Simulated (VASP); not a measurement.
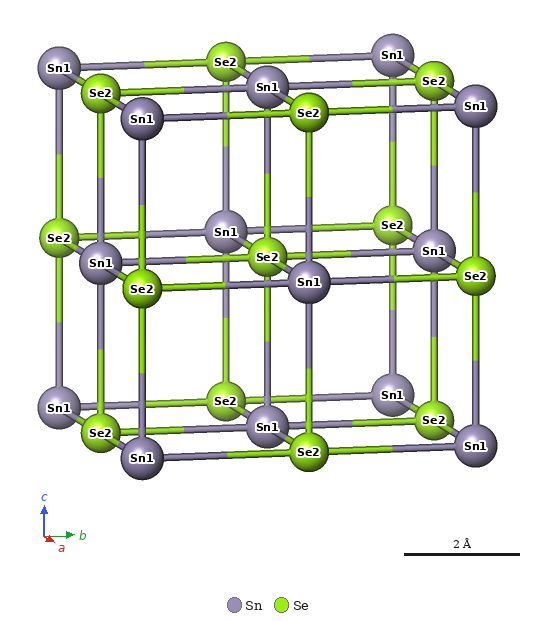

The structure (ball-and-stick view of the cell 4 times as large as that of the calculation, set on its symmetry axes, seen slightly off an axis; atoms are numbered from 1 in the order of the input). Near neighbours in the crystal (not all of them lie inside the picture): Sn has 6 Se at 3.01 Å; Se has 6 Sn at 3.01 Å.

## Dielectric calculation of SnSe

- system: SnSe (2 atoms in the cell)
- method: Kohn-Sham DFT of a periodic cell, LDA, VASP PAW LDA potentials, recommended, no spin polarisation (VASP 6.6.1)

The structure derives from an entry of the Crystallography Open Database. It belongs to a series of runs on one base structure; here: grid = ENCUT=280 k=6x6x6 EDIFF=1e-08 PREC=Accurate LREAL=False SIGMA=0.01.

## OSZICAR
```
N       E                     dE             d eps       ncg     rms          rms(c)
DAV:   1     0.103500659815E+03    0.10350E+03   -0.72400E+03   460   0.118E+03
DAV:   2    -0.173222860214E+01   -0.10523E+03   -0.10380E+03   526   0.307E+02
DAV:   3    -0.951143536698E+01   -0.77792E+01   -0.77592E+01   562   0.823E+01
DAV:   4    -0.967261107659E+01   -0.16118E+00   -0.16114E+00   516   0.133E+01
DAV:   5    -0.967717122599E+01   -0.45601E-02   -0.45601E-02   572   0.196E+00    0.321E+00
DAV:   6    -0.949988916454E+01    0.17728E+00   -0.46852E-01   616   0.440E+00    0.198E+00
DAV:   7    -0.949347382604E+01    0.64153E-02   -0.64841E-02   522   0.128E+00    0.921E-01
DAV:   8    -0.949193880757E+01    0.15350E-02   -0.63424E-03   508   0.807E-01    0.737E-02
DAV:   9    -0.949178334102E+01    0.15547E-03   -0.95678E-04   628   0.258E-01    0.426E-02
DAV:  10    -0.949179084905E+01   -0.75080E-05   -0.69582E-05   496   0.591E-02    0.112E-02
[... 115 further cycles ...]
RMM:   3    -0.345014472401E+01    0.92957E-01   -0.10709E-01  1271   0.179E+00    0.108E+00
RMM:   4    -0.348927478150E+01   -0.39130E-01   -0.13006E-01  1458   0.191E+00    0.291E-01
RMM:   5    -0.350714146005E+01   -0.17867E-01   -0.56372E-03  1512   0.491E-01    0.519E-02
RMM:   6    -0.350799144980E+01   -0.84999E-03   -0.82593E-04  1552   0.160E-01    0.291E-02
RMM:   7    -0.350809377147E+01   -0.10232E-03   -0.62849E-05  1550   0.502E-02    0.552E-03
RMM:   8    -0.350830566621E+01   -0.21189E-03   -0.70428E-06  1498   0.147E-02    0.366E-03
RMM:   9    -0.350832562373E+01   -0.19958E-04   -0.64798E-06  1488   0.606E-03    0.445E-04
RMM:  10    -0.350833390792E+01   -0.82842E-05   -0.31735E-05  1606   0.209E-03    0.947E-05
RMM:  11    -0.350833144286E+01    0.24651E-05    0.16610E-06  1514   0.586E-04    0.419E-05
RMM:  12    -0.350833155696E+01   -0.11410E-06   -0.11642E-06  1125   0.189E-04    0.534E-06
```

## Parts of OUTCAR
```
PREC = Accurate
   ENCUT = 280
   EDIFF = 1E-8
   ISMEAR = 0
   LREAL = False
   LASPH = True
   NELM = 100
   ISIF = 2
   GGA = CA
   LEPSILON = True

 Found     16 irreducible k-points:

 Following reciprocal coordinates:
            Coordinates               Weight
  0.000000  0.000000  0.000000      1.000000
  0.166667  0.000000  0.000000      8.000000
  0.333333  0.000000  0.000000      8.000000
  0.500000  0.000000  0.000000      4.000000
  0.166667  0.166667  0.000000      6.000000
  0.333333  0.166667  0.000000     24.000000
   k-points           NKPTS =     16   k-points in BZ     NKDIM =     16   number of bands    NBANDS=     14
   number of dos      NEDOS =    301   number of ions     NIONS =      2
   total plane-waves  NPLWV =  13824
   dimension x,y,z NGX =    24 NGY =   24 NGZ =   24
   dimension x,y,z NGXF=    48 NGYF=   48 NGZF=   48
   ions per type =               1   1
   NGX,Y,Z   is equivalent  to a cutoff of   9.37,  9.37,  9.37 a.u.
   NGXF,Y,Z  is equivalent  to a cutoff of  18.75, 18.75, 18.75 a.u.
 SYSTEM =  unknown system
   PREC   = accura    normal or accurate (medium, high low for compatibility)
   ISTART =      0    job   : 0-new  1-cont  2-samecut
   ICHARG =      2    charge: 1-file 2-atom 10-const
   ISPIN  =      1    spin polarized calculation?
   LNONCOLLINEAR =      F non collinear calculations
   LSORBIT =      F    spin-orbit coupling
   LASPH  =      T    aspherical Exc in radial PAW
   ENCUT  =  280.0 eV  20.58 Ry    4.54 a.u.   5.81  5.81  5.81*2*pi/ulx,y,z
   NELM   =    100;   NELMIN=  2; NELMDL= -5     # of ELM steps
   EDIFF  = 0.1E-07   stopping-criterion for ELM
   LREAL  =      F    real-space projection
   EDIFFG = 0.1E-06   stopping-criterion for IOM
   NSW    =      0    number of steps for IOM
   IBRION =     -1    ionic relax: 0-MD 1-quasi-New 2-CG
   NFREE  =      0    steps in history (QN), initial steepest desc. (CG)
   ISIF   =      2    stress and relaxation
   ISYM   =      2    0-nonsym 1-usesym 2-fastsym
   POTIM  = 0.5000    time-step for ionic-motion
   TEBEG  =    0.0;   TEEND  =   0.0 temperature during run
   PSTRESS=    0.0 pullay stress
   NELECT =      20.0000    total number of electrons
   NUPDOWN=      -1.0000    fix difference up-down
   EMIN   =  10.00;   EMAX   =-10.00  energy-range for DOS
   EFERMI =   0.00;   METHOD = LEGACY
   ISMEAR =     0;   SIGMA  =   0.01  broadening in eV -4-tet -1-fermi 0-gaus
   EFERMI_NEDOS =   21; number of points for ismear=-14 and -15
   IALGO  =     38    algorithm
   IMIX   =      4    mixing-type and parameters
     AMIX     =   0.40;   BMIX     =  1.00
     AMIX_MAG =   1.60;   BMIX_MAG =  1.00
  volume/ion in A,a.u.               =      27.27       184.03
  Fermi-wavevector in a.u.,A,eV,Ry     =   1.171768  2.214321 18.681350  1.373040
  Thomas-Fermi vector in A             =   2.308207
   LORBIT       =      0    0 simple, 1 ext, 2 COOP (PROOUT), +10 PAW based schemes
   GGA     = CA    functional components
   LHFCALC =     F    Hartree Fock is set to
   AEXX    =    0.0000 exact exchange contribution
   IVDW    =     0    specifies the selected vdW correction
   LEPSILON=     T    determine dielectric tensor
   LRPA    =     F    only Hartree local field effects (RPA)
 non-spin polarized calculation
 Gauss-broadening in eV      SIGMA  =   0.01
  energy-cutoff  :      280.00
  volume of cell :       54.54
 maximum number of plane-waves:       589
   NGX = 11   NGY = 11   NGZ = 11

--------------------------------------- Ionic step        1  -------------------------------------------

 number of electron      20.0000010 magnetization

 E-fermi :   5.4095     XC(G=0):  -9.8866     alpha+bet :-10.6307

 val. band max:        5.3217932096   @ k =   0.5000   0.0000   0.0000
 cond. band min:       5.9449496232   @ k =   0.5000   0.0000   0.0000
 fundamental gap:      0.6231564136
 Fermi energy:         5.4095053312

 k-point     1 :       0.0000    0.0000    0.0000
  band No.  band energies     occupation
      1     -16.0429      2.00000
      2     -16.0429      2.00000
      3     -16.0403      2.00000
      4     -16.0403      2.00000
      5     -16.0403      2.00000
      6      -8.4610      2.00000
      7       0.2308      2.00000
      8       3.2449      2.00000
      9       3.2449      2.00000
     10       3.2449      2.00000
     11       9.6379      0.00000
     12       9.6379      0.00000
     13       9.6379      0.00000
     14      11.2870      0.00000

 k-point     2 :       0.1667    0.0000    0.0000
  band No.  band energies     occupation
      1     -16.0446      2.00000
      2     -16.0446      2.00000
      3     -16.0396      2.00000
      4     -16.0373      2.00000
      5     -16.0373      2.00000
      6      -8.2702      2.00000
      7      -0.6606      2.00000
      8       3.2828      2.00000
      9       3.2828      2.00000
     10       3.9181      2.00000
     11       8.3358      0.00000
     12       8.5467      0.00000
     13       8.5467      0.00000
     14      11.2540      0.00000

 k-point     3 :       0.3333    0.0000    0.0000
  band No.  band energies     occupation
      1     -16.0486      2.00000
      2     -16.0486      2.00000
      3     -16.0386      2.00000
      4     -16.0310      2.00000
      5     -16.0310      2.00000
      6      -7.8136      2.00000
      7      -2.0389      2.00000
      8       3.4060      2.00000
      9       3.4060      2.00000
     10       4.7948      2.00000
     11       6.7695      0.00000
     12       7.1722      0.00000
     13       7.1722      0.00000
     14      12.1113      0.00000

 k-point     4 :       0.5000    0.0000    0.0000
  band No.  band energies     occupation
      1     -16.0506      2.00000
      2     -16.0506      2.00000
      3     -16.0379      2.00000
      4     -16.0277      2.00000
      5     -16.0277      2.00000
      6      -7.5262      2.00000
      7      -2.6853      2.00000
      8       3.5024      2.00000
      9       3.5024      2.00000
     10       5.3218      2.00000
     11       5.9449      0.00000
     12       6.6075      0.00000
     13       6.6075      0.00000
     14      13.5748      0.00000

 k-point     5 :       0.1667    0.1667    0.0000
  band No.  band energies     occupation
      1     -16.0483      2.00000
      2     -16.0419      2.00000
      3     -16.0410      2.00000
      4     -16.0359      2.00000
      5     -16.0359      2.00000
      6      -8.2066      2.00000
      7      -0.6618      2.00000
      8       2.8191      2.00000
      9       2.8191      2.00000
     10       4.5543      2.00000
     11       6.9661      0.00000
     12       9.5732      0.00000
     13       9.5732      0.00000
     14      10.0089      0.00000

 k-point     6 :       0.3333    0.1667    0.0000
  band No.  band energies     occupation
      1     -16.0535      2.00000
      2     -16.0426      2.00000
      3     -16.0412      2.00000
      4     -16.0320      2.00000
      5     -16.0300      2.00000
      6      -7.8355      2.00000
      7      -1.5504      2.00000
      8       2.6390      2.00000
      9       2.6576      2.00000
     10       4.0827      2.00000
     11       7.0436      0.00000
     12       8.8091      0.00000
     13       8.8375      0.00000
     14      10.3784      0.00000

 [... further k-points ...]

  FORCE on cell =-STRESS in cart. coord.  units (eV):
  Direction    XX          YY          ZZ          XY          YZ          ZX
  --------------------------------------------------------------------------------------
  -------------------------------------------------------------------------------------
  Total       -1.2583436     -1.2583436     -1.2583436     -0.0000000      0.0000000     -0.0000000
  in kB      -36.9641192    -36.9641192    -36.9641192     -0.0000000      0.0000000     -0.0000000
  external PRESSURE =     -36.9641192 kB  Pullay stress =       0.0000000 kB

 VOLUME and BASIS-vectors are now :
 -----------------------------------------------------------------------------
  energy-cutoff  :      280.00
  volume of cell :       54.54
      direct lattice vectors                 reciprocal lattice vectors
     0.000000000  3.010000000  3.010000000    -0.166112957  0.166112957  0.166112957
     3.010000000  0.000000000  3.010000000     0.166112957 -0.166112957  0.166112957
     3.010000000  3.010000000  0.000000000     0.166112957  0.166112957 -0.166112957

 POSITION                                       TOTAL-FORCE (eV/Angst)
 -----------------------------------------------------------------------------------
      0.00000      0.00000      0.00000         0.000000      0.000000      0.000000
      3.01000      3.01000      3.01000        -0.000000     -0.000000      0.000000
 -----------------------------------------------------------------------------------
    total drift:                                0.000000     -0.000000     -0.000000

  FREE ENERGIE OF THE ION-ELECTRON SYSTEM (eV)
  ---------------------------------------------------
  free  energy   TOTEN  =        -9.4917910930 eV

  energy  without entropy=       -9.4917910930  energy(sigma->0) =       -9.49179109

 HEAD OF MICROSCOPIC STATIC DIELECTRIC TENSOR (INDEPENDENT PARTICLE, excluding Hartree and local field effects)
 ------------------------------------------------------
          24.613648     0.000000    -0.000000
          -0.000000    24.613648     0.000000
           0.000000     0.000000    24.613648
 ------------------------------------------------------

 Free energy of the ion-electron system (eV)
  ---------------------------------------------------
  ---------------------------------------------------
  free energy    TOTEN  =        -3.50833750 eV

  energy without entropy =       -3.50833750

------------------------ aborting loop because EDIFF is reached ----------------------------------------

--------------------------------------- Ionic step        2  -------------------------------------------

------------------------ aborting loop because EDIFF is reached ----------------------------------------

--------------------------------------- Ionic step        3  -------------------------------------------

 Free energy of the ion-electron system (eV)
  ---------------------------------------------------
  ---------------------------------------------------
  free energy    TOTEN  =        -3.50833156 eV

  energy without entropy =       -3.50833156

------------------------ aborting loop because EDIFF is reached ----------------------------------------

 PIEZOELECTRIC TENSOR FIELD DIRECTION 3  (e Angst)
 -----------------------------------------------------------------------------
     0.00783  0.00000 -0.00000           (  0.00000  0.00000  0.00000)
     0.00000  0.00783  0.00000           (  0.00000  0.00000  0.00000)
    -0.00000  0.00000 -0.00652           (  0.00000  0.00000  0.00002)

 PIEZOELECTRIC TENSOR FIELD DIRECTION 3  (C/m^2)
 -----------------------------------------------------------------------------
     0.00230  0.00000 -0.00000
     0.00000  0.00230  0.00000
    -0.00000  0.00000 -0.00192

 MACROSCOPIC STATIC DIELECTRIC TENSOR (including local field effects in DFT)
 ------------------------------------------------------
          23.511482    -0.000000     0.000000
          -0.000000    23.511482    -0.000000
           0.000000    -0.000000    23.511482
 ------------------------------------------------------

 PIEZOELECTRIC TENSOR (including local field effects)  for field in x, y, z        (e  Angst)
          XX          YY          ZZ          XY          YZ          ZX
  --------------------------------------------------------------------------------
  x     0.00000     0.00000     0.00000     0.00000     0.00000     0.00000
  y     0.00000     0.00000     0.00000     0.00000     0.00000     0.00000
  z     0.00000     0.00000     0.00000     0.00000     0.00000     0.00000

 PIEZOELECTRIC TENSOR (including local field effects)  for field in x, y, z        (C/m^2)
          XX          YY          ZZ          XY          YZ          ZX
  --------------------------------------------------------------------------------
  x     0.00000     0.00000     0.00000     0.00000     0.00000     0.00000
  y     0.00000     0.00000     0.00000     0.00000     0.00000     0.00000
  z     0.00000     0.00000     0.00000     0.00000     0.00000     0.00000

 BORN EFFECTIVE CHARGES (including local field effects) (in |e|, cummulative output)
 ---------------------------------------------------------------------------------
 ion    1
    1     5.73444     0.00000     0.00000
    2     0.00000     5.73444     0.00000
    3     0.00000     0.00000     5.73444
 ion    2
    1    -5.73444     0.00000     0.00000
    2     0.00000    -5.73444     0.00000
    3     0.00000     0.00000    -5.73444
```

## CONTCAR
```
SnSe
   1.00000000000000
     0.0000000000000000    3.0099999999999998    3.0099999999999998
     3.0099999999999998    0.0000000000000000    3.0099999999999998
     3.0099999999999998    3.0099999999999998    0.0000000000000000
  Sn              Se
     1     1
Direct
     0.0000000000000000    0.0000000000000000    0.0000000000000000
     0.5000000000000000    0.5000000000000000    0.5000000000000000

  0.00000000E+00  0.00000000E+00  0.00000000E+00
  0.00000000E+00  0.00000000E+00  0.00000000E+00
```

This output came from the following input.

## INCAR
```
PREC     = Accurate       # precision mode
ENCUT    = 280            # plane-wave cutoff, eV
EDIFF    = 1E-8           # SCF threshold, eV
ISMEAR   = 0              # smearing method
SIGMA    = 0.01           # smearing width, eV
LREAL    = False          # projectors in reciprocal space
LASPH    = True           # aspherical terms in the spheres
NELM     = 100            # most SCF steps
ALGO     = Normal         # electronic algorithm
ISIF     = 2              # what is computed and relaxed
LWAVE    = False          # write WAVECAR
LCHARG   = False          # write CHGCAR
GGA      = CA             # functional
LEPSILON = True           # dielectric tensor by DFPT
```

## KPOINTS
```
Automatic mesh
0
Gamma
  6 6 6
```

## POSCAR
```
SnSe
1.0
    0.0000000000      3.0100000000      3.0100000000
    3.0100000000      0.0000000000      3.0100000000
    3.0100000000      3.0100000000      0.0000000000
Sn Se
1 1
Direct
    0.0000000000      0.0000000000      0.0000000000
    0.5000000000      0.5000000000      0.5000000000
```

Run as:
```bash
cat potpaw_LDA.64/Sn_d/POTCAR potpaw_LDA.64/Se/POTCAR > POTCAR
mpirun -np 1 vasp_std > vasp.out
```

## Key numbers

```csv
quantity,value
outcome,converged
space group (tolerance 0.01 Å),Fm-3m (225)
electrons treated,20
Fermi energy of the self-consistent step,5.410 eV
gap on the k-point mesh,0.62 eV
"ε∞ (xx, yy, zz)","23.51, 23.51, 23.51"
hardware,"1 thread of Intel Xeon @ 2.50GHz (Skylake/Cascade Lake), 64 GiB of memory available, shared host"
wall time,49 s
peak memory,0.15 GiB
```

## Remarks

Settings chosen away from the usual ones: grid = ENCUT=280 k=6x6x6 EDIFF=1e-08 PREC=Accurate LREAL=False SIGMA=0.01. The settings depart from the standard set-up of this series, which can bear on the numbers.
